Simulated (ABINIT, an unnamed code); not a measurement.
The system is SiC (Moissanite 3C), space group F-43m.

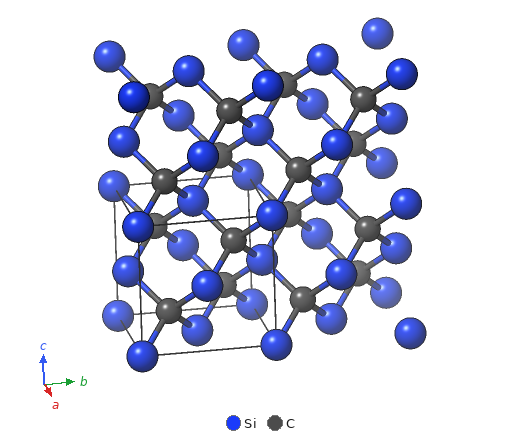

The structure (silicon blue, carbon dark grey). Bonds to atoms that aren't drawn are left out. 1×2×2 conventional cells are drawn. Some periodic images of atoms are drawn too.

```xyz
2
Lattice="0.0000 2.1628 2.1628 2.1628 0.0000 2.1628 2.1628 2.1628 0.0000" Properties=species:S:1:pos:R:3 pbc="T T T"
Si    0.0000    0.0000    0.0000
C     1.0814    1.0814    1.0814
```

Method: DFT LDA, scalar-relativistic, plane waves, PseudoDojo norm-conserving pseudopotentials (unnamed code). Settings: cutoff 1006.82 eV, 12×12×12 k-mesh, fixed occupations.

No LO-TO term; unit eigenvectors of the mass-weighted matrix.

Q: Predict the vibrational modes at Γ.

2 atoms give 6 modes, of which three are translations at zero and 3 are optical. In the optical mode the centre of mass rests, so C takes the share M(Si)/(M(C) + M(Si)) = 70 % of the kinetic energy. The highest mode in this list at Γ lies at 798.0 cm⁻¹.

Modes at Γ, with each element's share of the kinetic energy:

```csv
mode,frequency (cm⁻¹),symmetry,Si %,C %
1,0.0,T2,70,30
2,0.0,T2,70,30
3,0.0,T2,70,30
4,798.0,T2,30,70
5,798.0,T2,30,70
6,798.0,T2,30,70
```

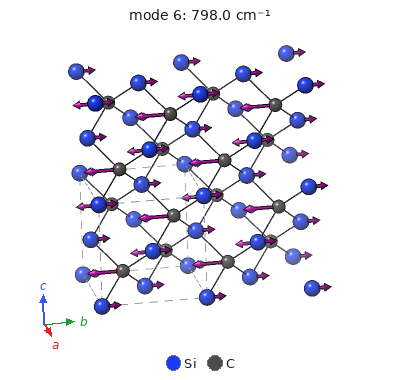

Displacement patterns of mode 6 at Γ; arrows are exaggerated.

Run time: 11 s on 8 threads of Arm Neoverse V2, shared host (unnamed code, DFPT phonons, LDA, SiC, 2 atoms, k-mesh 12×12×12, cutoff 1006.8 eV).

[Host names and launcher messages were left out of these logs when they were recorded.]

[Logs are printed without paths, hosts, clocks, repeated set-up lines and the standing remarks that a program may print on its own settings, such as how far it seeks lower states.]

[Hosts, paths, dates, database ids (printed as entryN), source tags and the programs' standing remarks are cut or masked in the printed files.]
